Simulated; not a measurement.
# EuF₂: magnetic order against temperature

EuF₂, cubic, space group Fm3̄m (No. 225), with a = 5.796 Å. Classical Heisenberg spins (768 of them), simulated by Monte Carlo with exchange couplings computed with PBEsol with a Hubbard term (U − J = 6.0 eV on Eu, a chosen value on which the result depends).

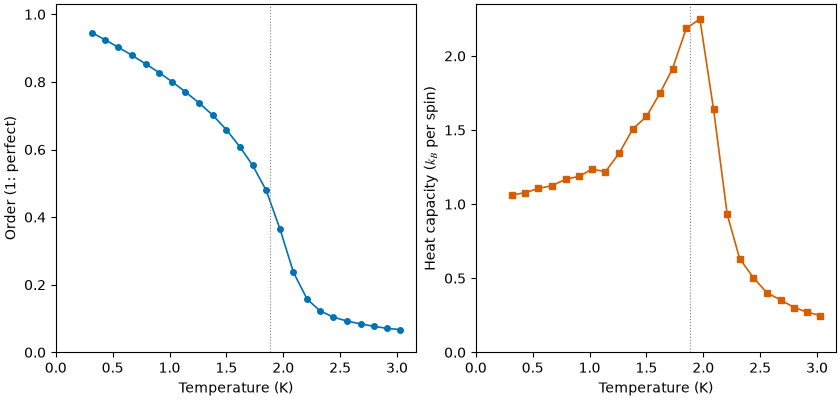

The heat capacity peaks near 1.9 K, where the antiferromagnetic order breaks down; the grid of temperatures makes this uncertain by some 0.1 K. Mean-field theory with the same couplings puts the transition at 2.6 K, about 40 % higher, because it leaves out the fluctuations of neighbouring spins. Couplings and temperature belong to the order that was computed; the real material may order differently. Above the peak a little order remains because the simulated piece of crystal is finite, and the scatter of the points is statistical. Towards low temperature the heat capacity tends to one k_B per spin, not to zero: the spins are classical vectors.

Measured cost: 28 min on 4 threads of Arm Neoverse V1, shared host (SCF, exchange couplings and bands, from a saved state, PBEsol+U, spin-polarised, EuF2, 6 atoms, k-mesh 10×5×10, cutoff 420 eV). The earlier runs whose files it reads are not counted.
